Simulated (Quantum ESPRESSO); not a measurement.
## CuSiO3: which magnetic order is lowest

Does CuSiO3 prefer parallel or opposed moments, or none?

Main program and level: Quantum ESPRESSO 7.5; PBE with U = 6 eV on Cu d (ortho-atomic projectors); plane waves with GBRV 1.5 PBE potentials, no spin-orbit coupling.

## (1) The starting structure

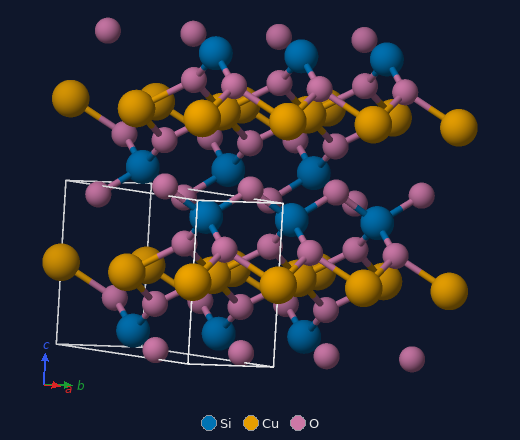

Start, viewed slightly off an axis; silicon blue, copper orange, oxygen pink. 1×3×2 cells are drawn. Bonds to atoms that aren't drawn are left out. Some periodic images of atoms are drawn too.

Coordinates:

```cif
data_structure
_symmetry_space_group_name_H-M 'Pmma'
_symmetry_Int_Tables_number 51
_cell_length_a 8.9581
_cell_length_b 2.8603
_cell_length_c 4.9182
_cell_angle_alpha 90.000
_cell_angle_beta 90.000
_cell_angle_gamma 90.000
_cell_volume 126.02
loop_
_atom_site_label
_atom_site_type_symbol
_atom_site_symmetry_multiplicity
_atom_site_Wyckoff_symbol
_atom_site_fract_x
_atom_site_fract_y
_atom_site_fract_z
_atom_site_occupancy
Si1 Si 2 f 0.75000 0.50000 0.87786 1
Cu1 Cu 2 c 0.50000 0.00000 0.50000 1
O1 O 4 j 0.59725 0.50000 0.69566 1
O2 O 2 e 0.25000 0.00000 0.94523 1
```

The cell comes from Materials Project 2023-11-01, a database of computed structures, and need not be the stable phase.

## (2) Run 1, typed as ferro ++

The signs are those of the starting moments on the seeded atoms, the atoms that are given a moment.

The input, pw.in:

```
&CONTROL
  calculation = 'scf'
  prefix = 'pwscf'
  outdir = './tmp'
  pseudo_dir = './pseudo'
  disk_io = 'nowf'
/
&SYSTEM
  ibrav = 0
  celldm(1) = 8
  nat = 10
  ntyp = 3
  ecutwfc = 40
  ecutrho = 280
  nbnd = 56
  occupations = 'smearing'
  smearing = 'fd'
  degauss = 0.00367493
  nspin = 2
  starting_magnetization(1) = 0
  starting_magnetization(2) = 0.0526
  starting_magnetization(3) = 0
/
&ELECTRONS
  conv_thr = 2d-08
  electron_maxstep = 150
  mixing_beta = 0.3
/
ATOMIC_SPECIES
Si     28.0850 si_pbe_v1.uspp.F.UPF
Cu     63.5460 cu_pbe_v1.2.uspp.F.UPF
O      15.9990 o_pbe_v1.2.uspp.F.UPF
CELL_PARAMETERS alat
   2.1160536620411    0.0000000000000    0.0000000000000
   0.0000000000000    0.6756368521424    0.0000000000000
   0.0000000000000    0.0000000000000    1.1617648820344
ATOMIC_POSITIONS crystal
Si      0.7500000000    0.5000000000    0.8778590000
Si      0.2500000000    0.5000000000    0.1221410000
Cu      0.5000000000    0.0000000000    0.5000000000
Cu      0.0000000000    0.0000000000    0.5000000000
O       0.5972540000    0.5000000000    0.6956570000
O       0.4027460000    0.5000000000    0.3043430000
O       0.9027460000    0.5000000000    0.6956570000
O       0.0972540000    0.5000000000    0.3043430000
O       0.2500000000    0.0000000000    0.9452320000
O       0.7500000000    0.0000000000    0.0547680000
K_POINTS automatic
4 8 6 0 0 0
HUBBARD {ortho-atomic}
U Cu-3d 6.0000
```

On the command line:

```sh
$ OMP_NUM_THREADS=1 mpirun -n 4 pw.x -nk 4 -in pw.in > pw.out
```

What it wrote:

```text
Program PWSCF v.7.5 starts

     Message from routine setup:
     using ibrav=0 with symmetry is DISCOURAGED, use correct ibrav instead

     K-points division:     npool     =       4
     Subspace diagonalization in iterative solution of the eigenvalue problem:

     G-vector sticks info
     --------------------
     sticks:   dense  smooth     PW     G-vecs:    dense   smooth      PW
     Sum        2047    1161    357                67303    29045    4961

     Using Slab Decomposition

     bravais-lattice index     =            0
     lattice parameter (alat)  =       8.0000  a.u.
     unit-cell volume          =     850.4097 (a.u.)^3
     number of atoms/cell      =           10
     number of atomic types    =            3
     number of electrons       =        82.00
     number of Kohn-Sham states=           56
     kinetic-energy cutoff     =      40.0000  Ry
     charge density cutoff     =     280.0000  Ry
     scf convergence threshold =      2.0E-08
     mixing beta               =       0.3000
     number of iterations used =            8  plain     mixing
     Exchange-correlation= SLA  PW   PBE  PBE
                           (   1   4   3   4   0   0   0)
     Hubbard projectors: ortho-atomic
     Hubbard parameters of DFT+U (Dudarev formulation) in eV:
     U(Cu-3d) =  6.0000

     Internal variables: lda_plus_u =T, lda_plus_u_kind = 0

     Internal variables: orbital_resolved =F, hub_pot_fix =F, apply_U = F

     celldm(1)=   8.000000  celldm(2)=   0.000000  celldm(3)=   0.000000
     celldm(4)=   0.000000  celldm(5)=   0.000000  celldm(6)=   0.000000

     crystal axes: (cart. coord. in units of alat)
               a(1) = (   2.116054   0.000000   0.000000 )
               a(2) = (   0.000000   0.675637   0.000000 )
               a(3) = (   0.000000   0.000000   1.161765 )

     reciprocal axes: (cart. coord. in units 2 pi/alat)
               b(1) = (  0.472578  0.000000  0.000000 )
               b(2) = (  0.000000  1.480085  0.000000 )
               b(3) = (  0.000000  0.000000  0.860759 )

     PseudoPot. # 1 for Si read from file:
     si_pbe_v1.uspp.F.UPF
     Pseudo is Ultrasoft + core correction, Zval =  4.0
     Generated by new atomic code, or converted to UPF format
     Using radial grid of  899 points,  6 beta functions with:
                l(1) =   0
                l(2) =   0
                l(3) =   1
                l(4) =   1
                l(5) =   2
                l(6) =   2
     Q(r) pseudized with  8 coefficients,  rinner =    0.900   0.900   0.900
                                                       0.900   0.900

     PseudoPot. # 2 for Cu read from file:
     cu_pbe_v1.2.uspp.F.UPF
     Pseudo is Ultrasoft + core correction, Zval = 19.0
     Generated by new atomic code, or converted to UPF format
     Using radial grid of  867 points,  6 beta functions with:
                l(1) =   0
                l(2) =   0
                l(3) =   1
                l(4) =   1
                l(5) =   2
                l(6) =   2
     Q(r) pseudized with  8 coefficients,  rinner =    1.150   1.150   1.150
                                                       1.150   1.150

     PseudoPot. # 3 for O  read from file:
     o_pbe_v1.2.uspp.F.UPF
     Pseudo is Ultrasoft + core correction, Zval =  6.0
     Generated by new atomic code, or converted to UPF format
     Using radial grid of  737 points,  5 beta functions with:
                l(1) =   0
                l(2) =   0
                l(3) =   1
                l(4) =   1
                l(5) =   2
     Q(r) pseudized with  8 coefficients,  rinner =    0.900   0.900   0.900
                                                       0.900   0.900

     atomic species   valence    mass     pseudopotential
     Si                4.00    28.08500     Si( 1.00)
     Cu               19.00    63.54600     Cu( 1.00)
     O                 6.00    15.99900     O ( 1.00)

     Starting magnetic structure
     atomic species   magnetization
     Si              0.000
     Cu              0.053
     O               0.000

      8 Sym. Ops., with inversion, found ( 4 have fractional translation)

   Cartesian axes

     site n.     atom                  positions (alat units)
         1        Si     tau(   1) = (   1.5870402   0.3378184   1.0198658  )
         2        Si     tau(   2) = (   0.5290134   0.3378184   0.1418991  )
         3        Cu     tau(   3) = (   1.0580268   0.0000000   0.5808824  )
         4        Cu     tau(   4) = (   0.0000000   0.0000000   0.5808824  )
         5        O      tau(   5) = (   1.2638215   0.3378184   0.8081899  )
         6        O      tau(   6) = (   0.8522321   0.3378184   0.3535750  )
         7        O      tau(   7) = (   1.9102590   0.3378184   0.8081899  )
         8        O      tau(   8) = (   0.2057947   0.3378184   0.3535750  )
         9        O      tau(   9) = (   0.5290134   0.0000000   1.0981373  )
        10        O      tau(  10) = (   1.5870402   0.0000000   0.0636275  )

     number of k points=    60  Fermi-Dirac smearing, width (Ry)=  0.0037
                       cart. coord. in units 2pi/alat
        k(    1) = (   0.0000000   0.0000000   0.0000000), wk =   0.0052083
        k(    2) = (   0.0000000   0.0000000   0.1434599), wk =   0.0104167
        k(    3) = (   0.0000000   0.0000000   0.2869198), wk =   0.0104167
        k(    4) = (   0.0000000   0.0000000  -0.4303797), wk =   0.0052083
        k(    5) = (   0.0000000   0.1850106   0.0000000), wk =   0.0104167
        [... 55 further k-points ...]

     Dense  grid:    67303 G-vectors     FFT dimensions: (  96,  30,  50)

     Smooth grid:    29045 G-vectors     FFT dimensions: (  72,  24,  40)

     Check: negative core charge=   -0.000002
     Generating pointlists ...
     new r_m :   0.1594 (alat units)  1.2750 (a.u.) for type    1
     new r_m :   0.1882 (alat units)  1.5055 (a.u.) for type    2
     new r_m :   0.1594 (alat units)  1.2750 (a.u.) for type    3

     Initial potential from superposition of free atoms

     starting charge      79.9986, renormalised to      82.0000

     STARTING HUBBARD OCCUPATIONS:

     =================== HUBBARD OCCUPATIONS ===================
     ------------------------ ATOM    3 ------------------------
     Tr[ns(  3)] (up, down, total) =   5.00000  3.00000  8.00000
     Atomic magnetic moment for atom   3 =   2.00000
     [... lines left out ...]
     ------------------------ ATOM    4 ------------------------
     Tr[ns(  4)] (up, down, total) =   5.00000  3.00000  8.00000
     Atomic magnetic moment for atom   4 =   2.00000
     [... lines left out ...]
     Number of occupied Hubbard levels =   16.0000

     Atomic wfc used for Hubbard projectors are orthogonalized

     Starting wfcs are   58 randomized atomic wfcs

     Self-consistent Calculation

     iteration #  1     ecut=    40.00 Ry     beta= 0.30
     Davidson diagonalization with overlap
     ethr =  1.00E-02,  avg # of iterations =  4.6

     =================== HUBBARD OCCUPATIONS ===================
     ------------------------ ATOM    3 ------------------------
     Tr[ns(  3)] (up, down, total) =   4.94841  4.21561  9.16402
     Atomic magnetic moment for atom   3 =   0.73280
     [... lines left out ...]
     ------------------------ ATOM    4 ------------------------
     Tr[ns(  4)] (up, down, total) =   4.94841  4.21561  9.16402
     Atomic magnetic moment for atom   4 =   0.73280
     [... lines left out ...]
     Number of occupied Hubbard levels =   18.3280

     total energy              =   -1020.71736748 Ry
     estimated scf accuracy    <       1.20154579 Ry

     total magnetization       =     2.00 Bohr mag/cell
     absolute magnetization    =     2.18 Bohr mag/cell

     iteration #  2     ecut=    40.00 Ry     beta= 0.30
     Davidson diagonalization with overlap
     ethr =  1.47E-03,  avg # of iterations =  2.3

     total energy              =   -1020.84170637 Ry
     estimated scf accuracy    <       0.15741196 Ry

     total magnetization       =     2.00 Bohr mag/cell
     absolute magnetization    =     2.10 Bohr mag/cell

     iteration #  3     ecut=    40.00 Ry     beta= 0.30
     Davidson diagonalization with overlap
     ethr =  1.92E-04,  avg # of iterations =  5.9

     total energy              =   -1020.85533028 Ry
     estimated scf accuracy    <       0.04413283 Ry

     total magnetization       =     2.00 Bohr mag/cell
     absolute magnetization    =     2.11 Bohr mag/cell

     [... further iterations left out ...]

     iteration # 13     ecut=    40.00 Ry     beta= 0.30
     Davidson diagonalization with overlap
     ethr =  1.57E-10,  avg # of iterations =  2.0

     total energy              =   -1020.86041609 Ry
     estimated scf accuracy    <       0.00000017 Ry

     total magnetization       =     2.00 Bohr mag/cell
     absolute magnetization    =     2.16 Bohr mag/cell

     iteration # 14     ecut=    40.00 Ry     beta= 0.30
     Davidson diagonalization with overlap
     ethr =  1.57E-10,  avg # of iterations =  2.6

     total energy              =   -1020.86041618 Ry
     estimated scf accuracy    <       0.00000004 Ry

     total magnetization       =     2.00 Bohr mag/cell
     absolute magnetization    =     2.16 Bohr mag/cell

     iteration # 15     ecut=    40.00 Ry     beta= 0.30
     Davidson diagonalization with overlap
     ethr =  4.52E-11,  avg # of iterations =  2.8

     total energy              =   -1020.86041621 Ry
     estimated scf accuracy    <       0.00000003 Ry

     total magnetization       =     2.00 Bohr mag/cell
     absolute magnetization    =     2.16 Bohr mag/cell

     iteration # 16     ecut=    40.00 Ry     beta= 0.30
     Davidson diagonalization with overlap
     ethr =  3.62E-11,  avg # of iterations =  2.1

     Magnetic moment per site  (integrated on atomic sphere of radius R)
     atom   1 (R=0.159)  charge=  0.5611  magn=  0.0043
     atom   2 (R=0.159)  charge=  0.5611  magn=  0.0043
     atom   3 (R=0.188)  charge= 16.3521  magn=  0.7480
     atom   4 (R=0.188)  charge= 16.3521  magn=  0.7480
     atom   5 (R=0.159)  charge=  4.5837  magn=  0.0968
     atom   6 (R=0.159)  charge=  4.5837  magn=  0.0968
     atom   7 (R=0.159)  charge=  4.5837  magn=  0.0968
     atom   8 (R=0.159)  charge=  4.5837  magn=  0.0968
     atom   9 (R=0.159)  charge=  4.6102  magn=  0.0129
     atom  10 (R=0.159)  charge=  4.6102  magn=  0.0129

     End of self-consistent calculation

     =================== HUBBARD OCCUPATIONS ===================
     ------------------------ ATOM    3 ------------------------
     Tr[ns(  3)] (up, down, total) =   4.95057  4.21586  9.16643
     Atomic magnetic moment for atom   3 =   0.73472
     [... lines left out ...]
     ------------------------ ATOM    4 ------------------------
     Tr[ns(  4)] (up, down, total) =   4.95057  4.21586  9.16643
     Atomic magnetic moment for atom   4 =   0.73472
     [... lines left out ...]
     Number of occupied Hubbard levels =   18.3329

     Number of k-points >= 100: set verbosity='high' to print the bands.

     the Fermi energy is     6.4364 ev

!    total energy              =   -1020.86041624 Ry
     estimated scf accuracy    <          2.3E-09 Ry
     smearing contrib. (-TS)   =      -0.00000000 Ry
     internal energy E=F+TS    =   -1020.86041624 Ry

     The total energy is F=E-TS. E is the sum of the following terms:
     one-electron contribution =    -932.95765167 Ry
     hartree contribution      =     503.15365726 Ry
     xc contribution           =    -130.72222663 Ry
     ewald contribution        =    -460.46725011 Ry
     Hubbard energy            =       0.13305492 Ry

     total magnetization       =     2.00 Bohr mag/cell
     absolute magnetization    =     2.16 Bohr mag/cell

     convergence has been achieved in  16 iterations

=------------------------------------------------------------------------------=
   JOB DONE.
=------------------------------------------------------------------------------=
```

The job ended after 1.7 min (4 MPI ranks of Intel Xeon 6975P-C (Granite Rapids), shared host; peak memory 1.2 GiB; 6.7 min of CPU time).

Spin moment in the atom's sphere by atom:

| atom | spin moment in the atom's sphere (μB) |
| --- | --- |
| Si1 | 0.004 |
| Si2 | 0.004 |
| Cu3 | 0.748 |
| Cu4 | 0.748 |
| O5 | 0.097 |
| O6 | 0.097 |
| O7 | 0.097 |
| O8 | 0.097 |
| O9 | 0.013 |
| O10 | 0.013 |

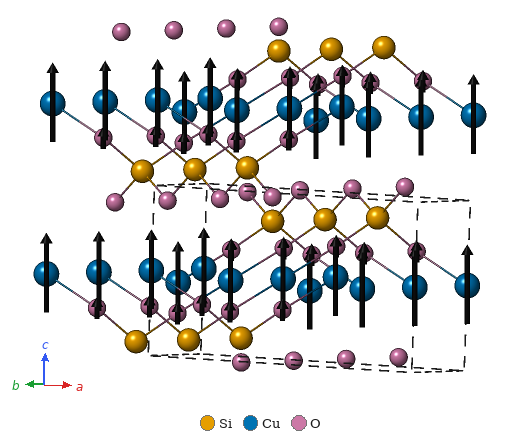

Spin moment in the atom's sphere as arrows, the longest 0.748 μB. Up and down stand for the sign. Arrows give size and sign along the axis of quantisation, drawn up and down the page. Each arrow also spans its atom, so small moments look longer than they are. Bonds to atoms that aren't drawn are left out. 1×3×2 cells are drawn. Some periodic images of atoms are drawn too.

Numbers from this step:

```yaml
smearing_term_ts: 2.24e-10 eV
magnetization: 2 μB
absolute_magnetization: 2.161 μB
final_state: ferromagnetic
```

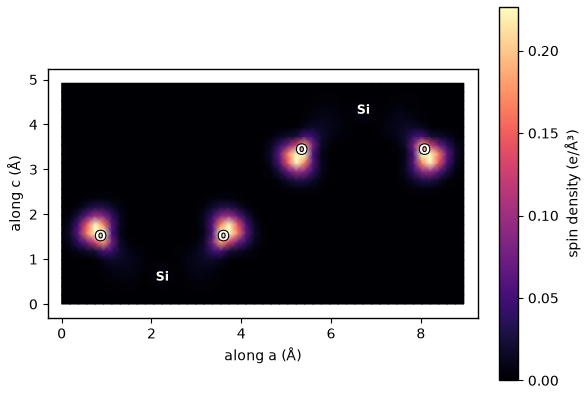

Spin density in the ac plane at fractional y = 0.500, with atoms of Si and O within 0.2 Å of it.

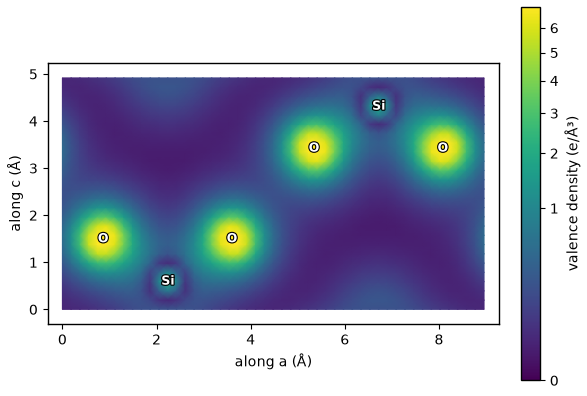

Valence density in the ac plane at fractional y = 0.500, with atoms of Si and O within 0.2 Å of it. It is the smooth field of the valence electrons, not physical close to the nuclei. The colour scale is stretched toward low values.

[end of part 1 of 2]

[Logs and program files are shortened in this print: banners, set-up blocks, solver, clock and traceback lines can be left out without a mark of their own.]

[Logs are printed without paths, hosts, clocks, repeated set-up lines and the standing remarks that a program may print on its own settings, such as how far it seeks lower states.]

[Hosts, paths, dates, database ids (printed as entryN), source tags and the programs' standing remarks are cut or masked in the printed files.]

[Where a cell is said to come from a database of computed structures, the database is the Materials Project.]
